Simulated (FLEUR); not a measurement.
## A series of single points on LaTe

System: LaTe (Fm-3m, 2 atoms in the cell).
Method: Kohn-Sham DFT of a periodic cell, PBE, all-electron, no spin polarisation (FLEUR MaX-R8.1 (later development tree)).

The 7 runs differ only in the geometry, by an even scaling of the cell at fixed fractional positions. The structure derives from an entry of the Crystallography Open Database.

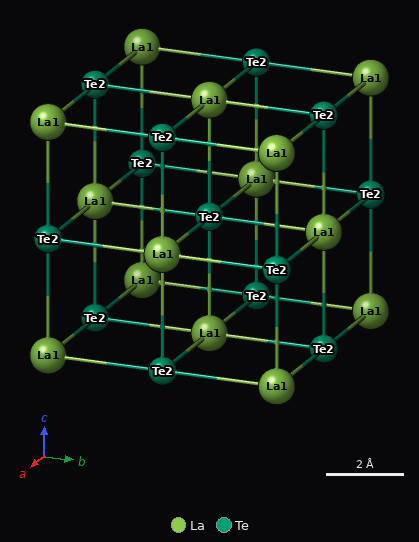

Figure 1. The structure of run 4 (ball-and-stick view of the cell 4 times as large as that of the calculation, set on its symmetry axes, seen at an oblique angle; atoms are numbered from 1 in the order of the input).

## Input of run 4
```
<?xml version="1.0" encoding="UTF-8" standalone="no"?>
<fleurInput fleurInputVersion="0.39">
   <comment>
      LaTe                                                                                                
   </comment>
   <calculationSetup>
      <cutoffs Kmax="4.1" Gmax="12.7" GmaxXC="12.7" numbands="0"/>
      <scfLoop itmax="60" minDistance="0.00001" maxIterBroyd="15" imix="Anderson" alpha="0.05" precondParam="0.0" spinf="2.0" sdNocoIR="T"/>
      <coreElectrons ctail="T" frcor="F" kcrel="0" coretail_lmax="0"/>
      <xcFunctional name="pbe" relativisticCorrections="F"/>
      <magnetism jspins="1"/>
      <soc l_soc="F" theta="0.0" phi="0.0" spav="F"/>
      <expertModes spex="0" secvar="F"/>
      <geometryOptimization l_f="T" forcealpha="1.0" forcemix="BFGS" epsdisp="0.0005" epsforce="0.0002"/>
      <ldaU l_linMix="F" mixParam="0.05" spinf="1.0"/>
   </calculationSetup>
   <cell>
      <bzIntegration valenceElectrons="33.0" mode="hist" fermiSmearingEnergy="0.00183747">
         <kPointListSelection listName="default-1"/>
         <!-- k-points included here -->
         <xi:include xmlns:xi="http://www.w3.org/2001/XInclude" href="kpts.xml"> </xi:include>
      </bzIntegration>
      <!-- symmetry operations included here -->
      <xi:include xmlns:xi="http://www.w3.org/2001/XInclude" href="sym.xml"> </xi:include>
      <bulkLattice scale="1.0">
         <bravaisMatrix>
            <row-1>    0.0000000000000000     6.0811386689628000     6.0811386689628000</row-1>
            <row-2>    6.0811386689628000     0.0000000000000000     6.0811386689628000</row-2>
            <row-3>    6.0811386689628000     6.0811386689628000     0.0000000000000000</row-3>
         </bravaisMatrix>
      </bulkLattice>
   </cell>
   <atomSpecies>
      <species name="Lanthanum (La)" element="La" atomicNumber="57">
         <mtSphere radius="2.66" gridPoints="879" logIncrement="0.015"/>
         <atomicCutoffs lmax="11" lnonsphr="8"/>
         <electronConfig flipSpins="F">
            <coreConfig>(1s1/2) (2s1/2) (2p1/2) (2p3/2) (3s1/2) (3p1/2) (3p3/2) (4s1/2) (3d3/2) (3d5/2) (4p1/2) (4p3/2) (4d3/2) (4d5/2)</coreConfig>
            <valenceConfig>(5s1/2) (5p1/2) (5p3/2) (6s1/2) (5d3/2) (5d5/2)</valenceConfig>
            <stateOccupation state="(5d3/2)" spinUp="0.200000" spinDown="0.200000"/>
            <stateOccupation state="(5d5/2)" spinUp="0.300000" spinDown="0.300000"/>
         </electronConfig>
         <energyParameters s="6" p="5" d="5" f="4"/>
         <lo type="SCLO" l="0" n="5" eDeriv="0"/>
         <lo type="HELO" l="1" n="6" eDeriv="0"/>
         <lo type="HELO" l="1" n="6" eDeriv="1"/>
         <lo type="SCLO" l="2" n="5" eDeriv="2"/>
         <lo type="SCLO" l="3" n="4" eDeriv="2"/>
      </species>
      <species name="Tellurium (Te)" element="Te" atomicNumber="52">
         <mtSphere radius="2.59" gridPoints="879" logIncrement="0.015"/>
         <atomicCutoffs lmax="11" lnonsphr="8"/>
         <electronConfig flipSpins="F">
            <coreConfig>(1s1/2) (2s1/2) (2p1/2) (2p3/2) (3s1/2) (3p1/2) (3p3/2) (4s1/2) (3d3/2) (3d5/2)</coreConfig>
            <valenceConfig>(4p1/2) (4p3/2) (5s1/2) (4d3/2) (4d5/2) (5p1/2) (5p3/2)</valenceConfig>
            <stateOccupation state="(5p1/2)" spinUp="0.666667" spinDown="0.666667"/>
            <stateOccupation state="(5p3/2)" spinUp="1.333333" spinDown="1.333333"/>
         </electronConfig>
         <energyParameters s="5" p="5" d="5" f="4"/>
         <lo type="SCLO" l="1" n="4" eDeriv="0"/>
         <lo type="SCLO" l="1" n="4" eDeriv="1"/>
         <lo type="SCLO" l="2" n="4" eDeriv="0"/>
         <lo type="SCLO" l="2" n="4" eDeriv="1"/>
         <lo type="SCLO" l="0" n="5" eDeriv="2"/>
         <lo type="SCLO" l="3" n="4" eDeriv="2"/>
      </species>
   </atomSpecies>
   <atomGroups>
      <atomGroup species="Lanthanum (La)">
         <relPos label="                   1">.0000000000 .0000000000 .0000000000</relPos>
         <force calculate="T" relaxXYZ="TTT"/>
      </atomGroup>
      <atomGroup species="Tellurium (Te)">
         <relPos label="                   2">1.000/2.000 1.000/2.000 1.000/2.000</relPos>
         <force calculate="T" relaxXYZ="TTT"/>
      </atomGroup>
   </atomGroups>
   <output dos="F" band="F" slice="F">
      <checks vchk="F" cdinf="F"/>
      <bandDOS minEnergy="-.5*Htr" maxEnergy="0.5*Htr" sigma="0.015" storeEVData="T"/>
      <vacuumDOS vacdos="F" integ="F" star="F" nstars="0" locx1="0.0" locy1="0.0" locx2="0.0" locy2="0.0" nstm="0" tworkf="0.0"/>
      <unfoldingBand unfoldBand="F" supercellX="1" supercellY="1" supercellZ="1"/>
      <plotting iplot="0" polar="F">
         <plot TwoD="T" vec1="  1.0  0.0  0.0" vec2="  0.0  1.0  0.0" vec3="  0.0  0.0  1.0" zero="  0.0  0.0  0.0" file="plot"/>
      </plotting>
      <chargeDensitySlicing numkpt="0" minEigenval="0.0" maxEigenval="0.0" nnne="0" pallst="F"/>
      <specialOutput eonly="F"/>
      <moessbauerParams electricFieldGradient="T" isomerShift="T" coreHyperfine="T" valenceHyperfine="T"/>
      <magneticCircularDichroism mcd="F" energyLo="-10.0" energyUp="0.0"/>
   </output>
  <!-- We include the file relax.xml here to enable relaxations (see documentation) -->
  <xi:include xmlns:xi="http://www.w3.org/2001/XInclude" href="relax.xml"> <xi:fallback/> </xi:include>
</fleurInput>
```

Command:
```bash
inpgen -f crystal.txt -profile fastHighL; fleur_MPI
```

Run 3 has the same physical settings and fractional positions; its lattice vectors (Å) are:
```
   0.000000    3.196402    3.196402
   3.196402    0.000000    3.196402
   3.196402    3.196402    0.000000
```

## Results, with one run withheld

| run | volume per atom (Å³) | free energy per atom, from the lowest run given (meV) |
| --- | --- | --- |
| 1 | 31.325 | 47.14 |
| 2 | 31.991 | 26.51 |
| 3 | 32.658 | ? |
| 4 | 33.324 | 3.57 |
| 5 | 33.991 | 0.00 |
| 6 | 34.657 | 1.01 |
| 7 | 35.324 | 6.11 |

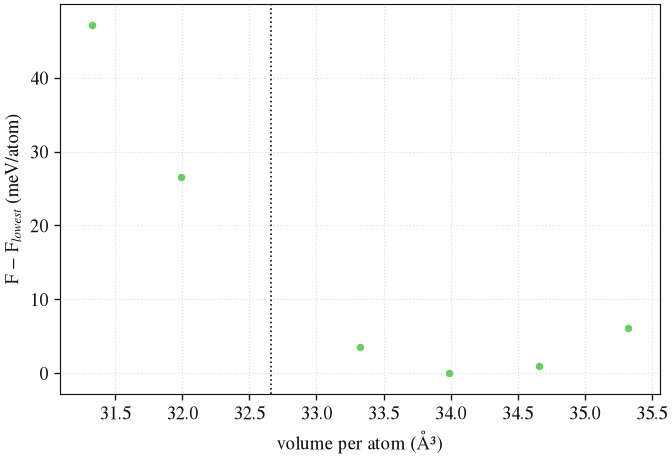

Figure 2. Free energy per atom of the runs given; the dotted line marks run 3.

Fit the runs given and predict run 3.

A cubic polynomial in V^(−2/3) (the Birch–Murnaghan form), fitted to the 6 runs given, misses them by at most 0.01 meV per atom. With x = V^(−2/3) − 0.09645 Å⁻², it reads F = 3.0372 + 4320.1 x + 1.4698e+06 x² + 4.3346e+06 x³ (meV per atom). At run 3 it gives 12.19 meV per atom, and the run itself gives 12.19. The fit has its minimum at 34.168 Å³ per atom, where V d²F/dV² gives 54.5 GPa: the bulk modulus at this level, since symmetry fixes the shape and the positions.

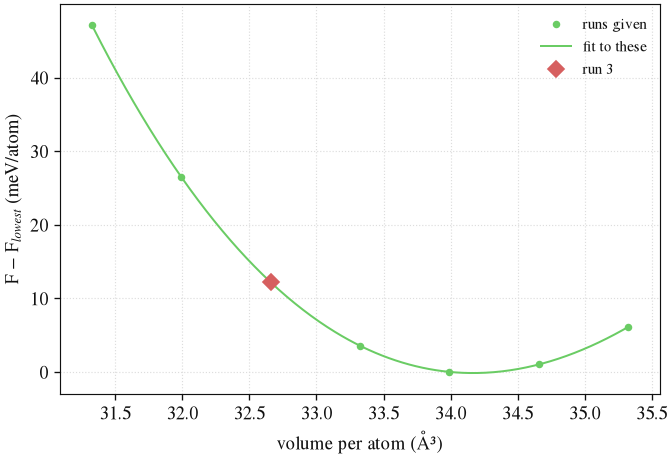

Figure 3. The fit and the withheld run.

## Output (run 3)
```
Welcome to FLEUR        (www.flapw.de)
      MaX-Release 8.1          (www.max-centre.eu)

 ========== k-point set info ==========
 Selected k-point list: default-1
 k-point list type: mesh
 7 x 7 x 7
 Number of k points: 20

 ------------Calculation Setup---------------------------
 Number of MPI-tasks      :            1
 Number of PE/node        :            1
 Number of OMP-threads    :            1
 Most efficient MPI parallelization for:
           1           2           4           5          10          20
 Additional eigenvalue parallelization possible
 Number of basis functions:          615
 Approximate size of matrices (H+S) per k-point:         0.006 GB
 --------------------------------------------------------

 Iteration:     1   Distance:       4.81501241 me/bohr^3

 Iteration:     2   Distance:       4.48776845 me/bohr^3

 Iteration:     3   Distance:       2.00825035 me/bohr^3

 Iteration:     4   Distance:       1.37288783 me/bohr^3

 Iteration:     5   Distance:       0.44848588 me/bohr^3

 Iteration:     6   Distance:       0.14677562 me/bohr^3

 Iteration:     7   Distance:       0.13871872 me/bohr^3

 Iteration:     8   Distance:       0.03498364 me/bohr^3

 Iteration:     9   Distance:       0.01173159 me/bohr^3

 Iteration:    10   Distance:       0.01230848 me/bohr^3

 Iteration:    11   Distance:       0.00045547 me/bohr^3

 Iteration:    12   Distance:       0.00038352 me/bohr^3

 Iteration:    13   Distance:       0.00009449 me/bohr^3

 Iteration:    14   Distance:       0.00000710 me/bohr^3

 ********************************************************************
 Run finished successfully
 Stop message:
   all done
 ********************************************************************
```

Wall time of the runs with 2 atoms in the input: PBE equation of state (6 runs), 37 to 44 s each; PBE single point, 59 s. They ran on one thread of Arm Neoverse V2. This isn't a like-for-like benchmark. The hosts were shared with other jobs.
